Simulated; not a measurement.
# Run report: Y2Ni7, single-point calculation (part 1 of 4)

System: Y2Ni7 (R-3m, 18 atoms in the cell).
Method: DFT PBE, spin-orbit coupling, plane waves, PAW.

The structure derives from a Materials Project entry.

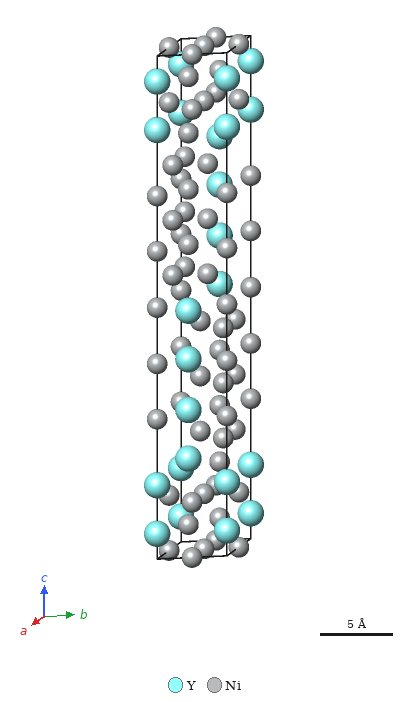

Figure 1. The structure (spheres-only view of the cell 3 times as large as that of the calculation, set on its symmetry axes, seen slightly off an axis).

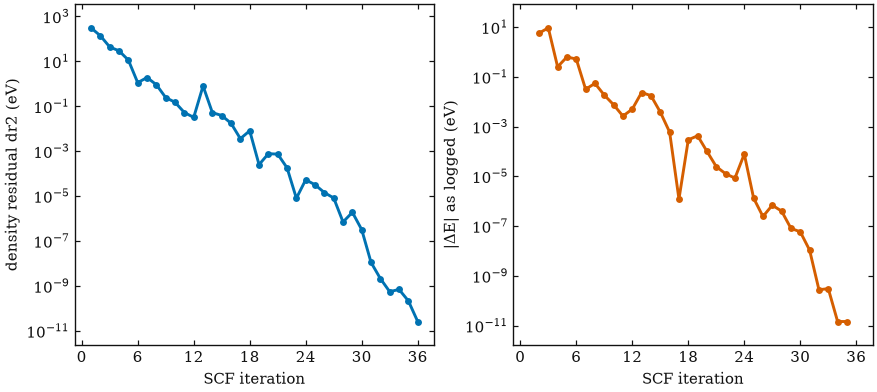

Figure 2. Convergence of the self-consistent field: density residual dr2 and size of the energy change against the SCF iteration. The residual falls unevenly and jumps up by a factor of two or more 5 times on the way down.

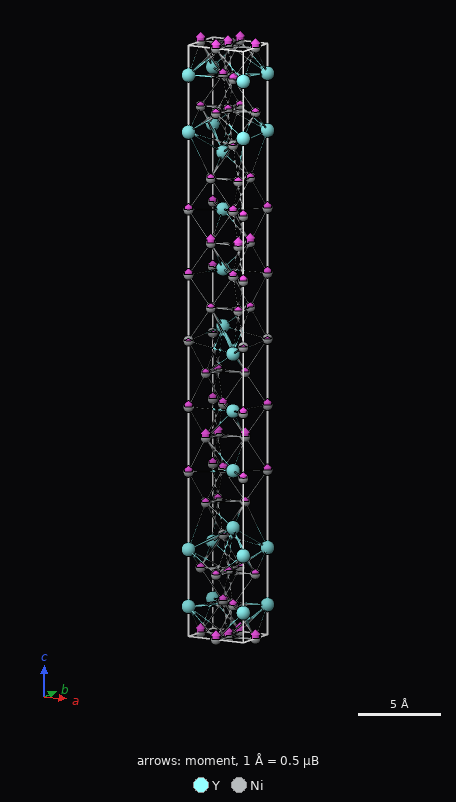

Figure 3. Magnetic moments of the sites as pink arrows (ball-and-stick view of the cell 3 times as large as that of the calculation, set on its symmetry axes, seen slightly off an axis); small moments hardly show. Site moments: Ni9, Ni16, Ni17 (0.31 μB); Ni6, Ni8 (0.22 μB); Ni5, Ni13 (0.21 μB); Ni7, Ni10, Ni12, Ni14, Ni15, Ni18 (0.17 μB); Ni11 (0.09 μB). They are counted near the atoms and needn't add up to the moment of the cell. Atoms are counted from 1 in the order of the input.

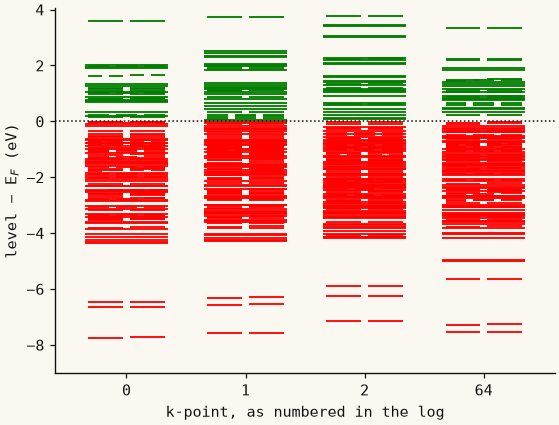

Figure 4. Kohn–Sham levels near the Fermi level (dotted) at the few k-points that the log prints; levels within 0.02 eV of each other stand side by side. The system is metallic on the full mesh.

These pictures come from the run below.

### The input
```yaml
crystal:
  lattice:
    - [2.4717203214, 1.4270483929, 12.0945873272]
    - [-2.4717203214, 1.4270483929, 12.0945873272]
    - [0.0, -2.8540967859, 12.0945873271]
  atoms:
    - { symbol: "Y", position: [0.0504590523, 0.0504590523, 0.0504590523] }
    - { symbol: "Y", position: [0.8530423236, 0.8530423236, 0.8530423236] }
    - { symbol: "Y", position: [0.9495409477, 0.9495409477, 0.9495409477] }
    - { symbol: "Y", position: [0.1469576764, 0.1469576764, 0.1469576764] }
    - { symbol: Ni, position: [0.2782585032, 0.2782585032, 0.2782585032], spin: 0.8, spin_axis: [0.0, 0.0, 1.0] }
    - { symbol: Ni, position: [0.6118369954, 0.6118369954, 0.6118369954], spin: 0.8, spin_axis: [0.0, 0.0, 1.0] }
    - { symbol: Ni, position: [0.6098021887, 0.1088482418, 0.6098021887], spin: 0.8, spin_axis: [0.0, 0.0, 1.0] }
    - { symbol: Ni, position: [0.3881630046, 0.3881630046, 0.3881630046], spin: 0.8, spin_axis: [0.0, 0.0, 1.0] }
    - { symbol: Ni, position: [0.5, 0.5, 0.0], spin: 0.8, spin_axis: [0.0, 0.0, 1.0] }
    - { symbol: Ni, position: [0.8911517582, 0.3901978113, 0.3901978113], spin: 0.8, spin_axis: [0.0, 0.0, 1.0] }
    - { symbol: Ni, position: [0.5, 0.5, 0.5], spin: 0.8, spin_axis: [0.0, 0.0, 1.0] }
    - { symbol: Ni, position: [0.1088482418, 0.6098021887, 0.6098021887], spin: 0.8, spin_axis: [0.0, 0.0, 1.0] }
    - { symbol: Ni, position: [0.7217414968, 0.7217414968, 0.7217414968], spin: 0.8, spin_axis: [0.0, 0.0, 1.0] }
    - { symbol: Ni, position: [0.3901978113, 0.8911517582, 0.3901978113], spin: 0.8, spin_axis: [0.0, 0.0, 1.0] }
    - { symbol: Ni, position: [0.6098021887, 0.6098021887, 0.1088482418], spin: 0.8, spin_axis: [0.0, 0.0, 1.0] }
    - { symbol: Ni, position: [0.5, 0.0, 0.5], spin: 0.8, spin_axis: [0.0, 0.0, 1.0] }
    - { symbol: Ni, position: [0.0, 0.5, 0.5], spin: 0.8, spin_axis: [0.0, 0.0, 1.0] }
    - { symbol: Ni, position: [0.3901978113, 0.3901978113, 0.8911517582], spin: 0.8, spin_axis: [0.0, 0.0, 1.0] }
basis:
  ecutwfc: 420
  ecutrho_ratio: 4
kpoints:
  mp_grid: { grid: [8, 8, 8] }
hamiltonian:
  xc: pbe
scf:
  occupations: { method: gaussian, width: 0.05 }
  convergence: { dr2_threshold: 1.0e-10 }
output:
  forces: true
  stress: true
  eigenvalues: true
  populations: true
  hubbard: { sites: [{ species: Ni, l: d }] }
magnetization:
  noncollinear: true
  spin_orbit: true
```

Launch command:
```bash
dft run input.yaml --threads 8 --pin off --max-ram 22528MiB --backend cpu --events-out ev --progress --plain --runs-dir out
```

### Log
```
basis.fft_grid_basis auto: the FFT boxes are laid along the combinations [[1, 0, -1], [0, 1, -1], [0, 0, 1]] of the cell's own vectors, 4.943, 4.943 and 12.427 Å long. The dense box has 36×36×90 points. Along the cell's own vectors, as sized, it would have 90×90×90, 6.25 times as many. Of the 6 symmetry operations that the crystal satisfies within crystal.symmetry.tolerance (time reversal apart; of a slab, those that keep its plane) the dense box along the cell's own vectors carries 6, and the one as laid loses 4 of those. basis.fft_grid_basis: typed keeps the cell's own vectors: state it where this run's energies or levels are differenced outside the engine with another run's, or held beside a run that keeps those vectors.
Engine: dft, aarch64-unknown-linux-gnu
Pseudopotentials: kind: paw_fr
Pseudopotential: Y, paw_fr, valence charge 11, recommended cutoff 420 eV (normal), Y.paw#standard-fr
Pseudopotential: Ni, paw_fr, valence charge 18, recommended cutoff 420 eV (normal), Ni.paw#standard-fr
Functional definition: PBE
  parameter kappa = 0.804
  parameter beta = 0.06672455060314922
  exchange = pbe_x(kappa = kappa, mu = beta*pi^2/3)
  correlation = pbe_c(beta = beta)
Crystal: 18 atoms, lattice volume = 255.965 Å³
Basis set: ecut = 420 eV, 5009 PW (Γ), FFT grids on a1−a3, a2−a3, a3, exchange–correlation on 72×72×180 points (8 copies of the dense FFT grid, shifted against one another)
Bands: 356, of which v1, the nominal top of the filled ones, is band 296 counted from 1 (295 counted from 0)
Symmetry: 6 space group operations + 6 with time reversal
Magnetic group: BNS 166.101 (UNI 1331), of the structure as read, at distance tolerance 6.3e-5 Å
k-points: 65 of 512 (time reversal used)
Projection manifold: j_resolved (fully-relativistic pseudo-atomic orbitals)
Non-local potential: Y, projectors of the file, l = 0: 3, l = 1: 4, l = 2: 4, l = 3: 2
Non-local potential: Ni, projectors of the file, l = 0: 3, l = 1: 4, l = 2: 6, l = 3: 2
PAW form: soft (Blöchl's): semilocal exchange-correlation on the pseudo side does not see the compensation charge
PAW one-centre angular grid: Y, 590 points (default); XC on 64 Gauss nodes
PAW one-centre angular grid: Ni, 590 points (default); XC on 64 Gauss nodes
Initial density: superposition of atomic densities (chi_scale 0.1, normalization cell, long waves kept (reshape's long-wave potential 0.51 eV rms))
Starting moments: Σ|m| = 11.2 μB on 14 of 18 sites
Initial wavefunctions: pseudopotential atomic-orbital guess
Functional: x = pbe(κ = 0.804, μ = 0.2195149727645171), c = pbe(β = 0.06672455060314922)
```

Timing: the PBE single point with spin-orbit coupling behind this (18 atoms in its input) needed 36 min (wall time) on 8 threads of Arm Neoverse V1, with a peak memory of 16 GiB. The host was shared with other jobs. The program was a development build.
